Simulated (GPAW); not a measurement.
**Core-hole calculation of the Se K edge in MoSe2 (R3m)**

How does the Se K edge of MoSe2 (R3m) move when the bonds are compressed or stretched?

Method: X-ray absorption from dipole matrix elements to empty bands, plane-wave PAW LDA, in GPAW 26.7.0.

## (1) The structure

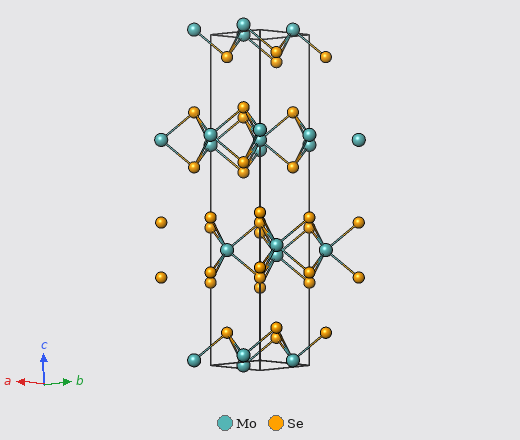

Start, viewed from a free direction; molybdenum teal, selenium orange. 2×2×1 cells are drawn. This picture shows the conventional cell, with its axes. Bonds to atoms that aren't drawn are left out. Some periodic images of atoms are drawn too.

## (2) Ground state of the crystal

The ground state comes first: it tells whether the system has a gap, which decides how the excited electron is treated.

scf.py reads:

```python
import numpy as np
from ase import Atoms
from ase.parallel import parprint, paropen
from gpaw import GPAW, PW, FermiDirac, Mixer, MixerDif, setup_paths
from gpaw.test import gen
setup_paths.insert(0, '.')
gen('Se', name='nch1s', xcname='LDA', corehole=(1, 0, 0), write_xml=True)
from gpaw.mpi import world
world.barrier()

atoms = Atoms('MoSe2',
    cell=[[1.64600095, 0.95031909, 6.464],
     [-1.64600095, 0.95031909, 6.464],
     [0, -1.90063818, 6.464]],
    scaled_positions=[[0.3333, 0.3333, 0.3333],
     [0.5833, 0.5833, 0.5833],
     [0.74963333, 0.74963333, 0.74963333]],
    pbc=True)
atoms.calc = calc = GPAW(legacy_gpaw=True, mode=PW(430, force_complex_dtype=True), xc='LDA', setups={1: 'nch1s'},
    kpts={'size': (9, 9, 9), 'gamma': True}, occupations=FermiDirac(0.05),
    charge=0, mixer=Mixer(0.1, 5, 50), maxiter=150,
    convergence={'density': 0.0001, 'eigenstates': 1e-6}, txt='scf.txt')
energy = atoms.get_potential_energy() + calc.get_reference_energy()
ef = calc.get_fermi_level()
out = dict(energy=energy, fermi=ef, forces=atoms.get_forces().tolist())
parprint(f'all-electron energy {energy:.4f} eV, Fermi level {ef:.4f} eV')
ev = np.array([[calc.get_eigenvalues(k, s) for k in range(len(calc.get_ibz_k_points()))] for s in range(calc.get_number_of_spins())])
out['homo'], out['lumo'], out['counts'] = ev[ev < ef].max(), ev[ev > ef].min(), sorted(set((ev < ef).sum((0, 2)).tolist()))
out['filled'] = (ev[:, 0] < ef).sum(1).tolist()
import json
with paropen('out.json', 'w') as f:
    json.dump(out, f)
```

Launch:

```console
> OMP_NUM_THREADS=1 mpirun -n 4 gpaw python scf.py
```

Numbers of over 12 decimals in the logs are rounded to 6 here.

Output:

```text
Input parameters:
  convergence: {density: 0.0001,
                eigenstates: 1e-06}
  kpts: {gamma: True,
         size: (9, 9, 9)}
  maxiter: 150
  mixer: {backend: pulay,
          beta: 0.1,
          method: separate,
          nmaxold: 5,
          weight: 50}
  mode: {ecut: 430.0,
         force_complex_dtype: True,
         name: pw}
  occupations: {fixmagmom: False,
                name: fermi-dirac,
                width: 0.05}
  setups: {1: nch1s}

Initialize ...

[... PAW data sets ...]

Reference energy: -242054.160313  # eV

Spin-paired calculation

[... convergence settings ...]
Symmetries present (total): 2
  [... symmetry matrices ...]

729 k-points: 9 x 9 x 9 Monkhorst-Pack grid
205 k-points in the irreducible part of the Brillouin zone
       k-points in crystal coordinates                weights
   0:     0.00000000    0.00000000    0.00000000          1/729
   1:     0.00000000    0.00000000    0.11111111          2/729
   2:     0.00000000    0.00000000    0.22222222          2/729
   3:     0.00000000    0.00000000    0.33333333          2/729
   4:     0.00000000    0.00000000    0.44444444          2/729
   5:     0.11111111   -0.11111111    0.00000000          2/729
   6:     0.11111111   -0.11111111    0.11111111          4/729
   7:     0.11111111   -0.11111111    0.22222222          4/729
   8:     0.11111111   -0.11111111    0.33333333          4/729
   9:     0.11111111   -0.11111111    0.44444444          4/729
          ...
 204:     0.44444444    0.44444444    0.44444444          2/729

Wave functions: Plane wave expansion
  Cutoff energy: 430.000 eV
  Number of coefficients (min, max): 1206, 1249
  Pulay-stress correction: 0.000000 eV/Ang^3 (de/decut=0.000000)
  Using FFTW library
  Wavefunction extrapolation:
    Improved wavefunction reuse through dual PAW basis

Occupation numbers: Fermi-Dirac:
  width: 0.0500  # eV

Eigensolver
   Davidson(niter=2)

Densities:
  Coarse grid: 35*35*35 grid
  Fine grid: 70*70*70 grid
  Total Charge: 0.000000

Density mixing:
  Method: separate
  Backend: pulay
  Linear mixing parameter: 0.1
  old densities: 5
  Width of damping distribution: 1.1
  Damping of long wavelength oscillations: 50

[... Hamiltonian set-up ...]
Number of atoms: 3
Number of atomic orbitals: 21
Number of bands in calculation: 20
Number of valence electrons: 26
Bands to converge: occupied

... initialized

Initializing position-dependent things.

Density initialized from atomic densities
Creating initial wave functions:
  20 bands from LCAO basis set

       Se

       Se

       Mo

Atomic positions and initial magnetic moments

Positions:
   0 Mo     0.000000   -0.000000    6.463354    ( 0.0000,  0.0000,  0.0000)
   1 Se     0.000000   -0.000000   11.311354    ( 0.0000,  0.0000,  0.0000)
   2 Se     0.000000    0.000000   14.536890    ( 0.0000,  0.0000,  0.0000)

Unit cell:
           periodic     x           y           z      points  spacing
  1. axis:    yes    1.646001    0.950319    6.464000    35     0.0806
  2. axis:    yes   -1.646001    0.950319    6.464000    35     0.0806
  3. axis:    yes    0.000000   -1.900638    6.464000    35     0.0806

  Lengths:   6.737635   6.737635   6.737635
  Angles:   28.280883  28.280883  28.280883

Effective grid spacing dv^(1/3) = 0.1123

iter:   1   -24.070480
iter:   2   -23.507898   -1.11  -1.18
iter:   3   -23.143259   -1.50  -1.27
iter:   4   -23.025623   -2.12  -1.39
iter:   5   -23.019490   -1.87  -1.61
iter:   6   -22.978790   -2.62  -1.91
iter:   7   -22.979254   -4.19  -2.78
iter:   8   -22.978422c  -4.17  -2.84
iter:   9   -22.978341c  -4.75  -3.16
iter:  10   -22.978340c  -5.61  -3.50
iter:  11   -22.978338c  -6.18c -3.59
iter:  12   -22.978338c  -6.74c -3.75
iter:  13   -22.978336c  -7.01c -3.89
iter:  14   -22.978335c  -7.12c -4.06c

Converged after 14 iterations.

Dipole moment: (-0.000000, 0.000000, 9.489553) |e|*Ang

Energy contributions relative to reference atoms: (reference = -242054.160313)

Kinetic:        +11.009974
Potential:      -14.589960
External:        +0.000000
XC:             -19.061929
Entropy (-ST):   -0.000005
Local:           -0.336418
SIC:             +0.000000
--------------------------
Free energy:    -22.978338
Extrapolated:   -22.978335

Showing only first 2 kpts
 Kpt  Band  Eigenvalues  Occupancy
  0    11      6.98904    2.00000
  0    12      7.21561    2.00000
  0    13     10.44450    0.00000
  0    14     10.44450    0.00000

  1    11      6.97296    2.00000
  1    12      7.43351    2.00000
  1    13     10.12227    0.00000
  1    14     10.18983    0.00000

Fermi level: 8.46421

Gap: 0.837 eV
Transition (v -> c):
  (s=0, k=204, n=12, [0.44, 0.44, 0.44]) -> (s=0, k=147, n=13, [0.44, -0.22, 0.11])
Direct/indirect transitions are different
Direct gap: 1.426 eV
Transition at: (s=0, k=147, n=12, [0.44, -0.22, 0.11])

Forces in eV/Ang:
  0 Mo    0.00000    0.00000   -0.10708
  1 Se    0.00000   -0.00000   -0.45458
  2 Se    0.00000   -0.00000    0.56089
Scalar-relativistic atomic LDA calculation for Se (Selenium, Z=34)
Core hole in 1s state (1s occupation: 2.0)
600 radial gridpoints.
|------------------------------------------------|
|------------------------------------------------|
[... the atom generator's iteration count ...]

Energy contributions:
-------------------------
Kinetic:    +2473.673807
XC:           -84.568572
Potential:  -4815.191637
-------------------------
Total:      -2426.086403

state      eigenvalue         ekin         rmax
-----------------------------------------------
1s^2.0 :  -458.454063   585.610500        0.029
2s^2.0 :   -58.944272   113.958427        0.165
2p^6.0 :   -51.926385   111.024402        0.132
3s^2.0 :    -7.811225    26.858720        0.503
3p^6.0 :    -5.612216    24.321149        0.500
3d^10.0:    -1.962010    19.216000        0.451
4s^2.0 :    -0.642093     3.714776        1.502
4p^4.0 :    -0.244602     2.288913        1.798
-----------------------------------------------
(units: Bohr and Hartree)

Generating PAW setup
Kinetic energy of the core from tauc = 2487.595922
Cutoffs:
rc(s)=1.600
rc(p)=1.900
rc(d)=1.600
rc(vbar)=1.440
rc(comp)=1.600
rc(nct)=1.900

Kinetic energy of the core states: 2457.088603
Charge: 0.0
Core electrons: 28.0
Valence electrons: 6.0
Pseudo-core charge: 1.089569
Shape function alpha=3.906
Pseudo-electron charge 7.390631
state    eigenvalue         norm
--------------------------------
4s(2) :    -0.642093     1.095786
*s    :     0.357907
4p(4) :    -0.244602     1.027373
*p    :     0.755398
*d    :     0.000000
--------------------------------

Diagonalizing with gridspacing h=0.050

state   all-electron     PAW
-------------------------------
4s:      -0.642093    -0.642657
4p:      -0.244602    -0.244988
*d:                    0.040490
*f:                    0.073581
-------------------------------
all-electron energy -242077.1386 eV, Fermi level 8.4642 eV
```

Run time: 78 s. Hardware: 4 MPI ranks of Arm Neoverse V2, shared host; peak memory 0.25 GiB; 5.2 min of CPU time.

The mesh shows a gap of 0.84 eV, so the hole is first treated in a charged cell, without the excited electron.

## (3) Supercell without a hole, the energy reference

The photon energy needs a difference of total energies, so the cell and mesh of the coming hole run are first run without a hole.

scf.py, as its differences from that of step 2:

```diff
@@ -10,12 +10,18 @@
 
-atoms = Atoms('MoSe2',
-    cell=[[1.64600095, 0.95031909, 6.464],
-     [-1.64600095, 0.95031909, 6.464],
-     [0, -1.90063818, 6.464]],
-    scaled_positions=[[0.3333, 0.3333, 0.3333],
-     [0.5833, 0.5833, 0.5833],
-     [0.74963333, 0.74963333, 0.74963333]],
+atoms = Atoms('Mo3Se6',
+    cell=[[-4.93800284, -2.85095727, 0],
+     [4.93800284, -2.85095727, 0],
+     [1.64600095, 0.95031909, 6.464]],
+    scaled_positions=[[0.3333, 0, 0.9999],
+     [0.99996667, 0.33333333, 0.9999],
+     [0.66663333, 0.66666667, 0.9999],
+     [0.5833, 0, 0.7499],
+     [0.24996667, 0.33333333, 0.7499],
+     [0.91663333, 0.66666667, 0.7499],
+     [0.74963333, 0, 0.2489],
+     [0.4163, 0.33333333, 0.2489],
+     [0.08296667, 0.66666667, 0.2489]],
     pbc=True)
-atoms.calc = calc = GPAW(legacy_gpaw=True, mode=PW(430, force_complex_dtype=True), xc='LDA', setups={1: 'nch1s'},
-    kpts={'size': (9, 9, 9), 'gamma': True}, occupations=FermiDirac(0.05),
+atoms.calc = calc = GPAW(legacy_gpaw=True, mode=PW(430, force_complex_dtype=True), xc='LDA', setups={3: 'nch1s'},
+    kpts={'size': (4, 4, 3), 'gamma': True}, occupations=FermiDirac(0.02),
     charge=0, mixer=Mixer(0.1, 5, 50), maxiter=150,
```

Output:

```text
Input parameters:
  convergence: {density: 0.0001,
                eigenstates: 1e-06}
  kpts: {gamma: True,
         size: (4, 4, 3)}
  maxiter: 150
  mixer: {backend: pulay,
          beta: 0.1,
          method: separate,
          nmaxold: 5,
          weight: 50}
  mode: {ecut: 430.0,
         force_complex_dtype: True,
         name: pw}
  occupations: {fixmagmom: False,
                name: fermi-dirac,
[...]
4s(2) :    -0.642093     1.095786
*s    :     0.357907
4p(4) :    -0.244602     1.027373
*p    :     0.755398
*d    :     0.000000
--------------------------------

Diagonalizing with gridspacing h=0.050

state   all-electron     PAW
-------------------------------
4s:      -0.642093    -0.642657
4p:      -0.244602    -0.244988
*d:                    0.040490
*f:                    0.073581
-------------------------------
all-electron energy -726231.4093 eV, Fermi level 8.4479 eV
[key lines of the parts left out:]
Converged after 13 iterations.
Dipole moment: (0.039717, 0.022931, 0.061876) |e|*Ang
Free energy:    -68.928337
Fermi level: 8.44788
```

Elapsed: 26 s, on 4 MPI ranks; peak memory 0.25 GiB.

Reference energy: -726231.409 eV with the cores included.

(Part 1 of 4 ends here.)

[Banner, clock and machine lines of the logs are left out without a mark of their own.]

[Logs are printed without paths, hosts, clocks, repeated set-up lines and the standing remarks that a program may print on its own settings, such as how far it seeks lower states.]

[Hosts, paths, dates, database ids (printed as entryN), source tags and the programs' standing remarks are cut or masked in the printed files.]

[Lists of maxima count a maximum above −3 eV only where it reaches 4 % of the highest in the window and stands out from its surroundings by 2 % of it (1.5 % where it reaches 55 %); shoulders and weaker maxima are passed over, and of the rest the first, up to two pre-edge ones and the few strongest are named.]
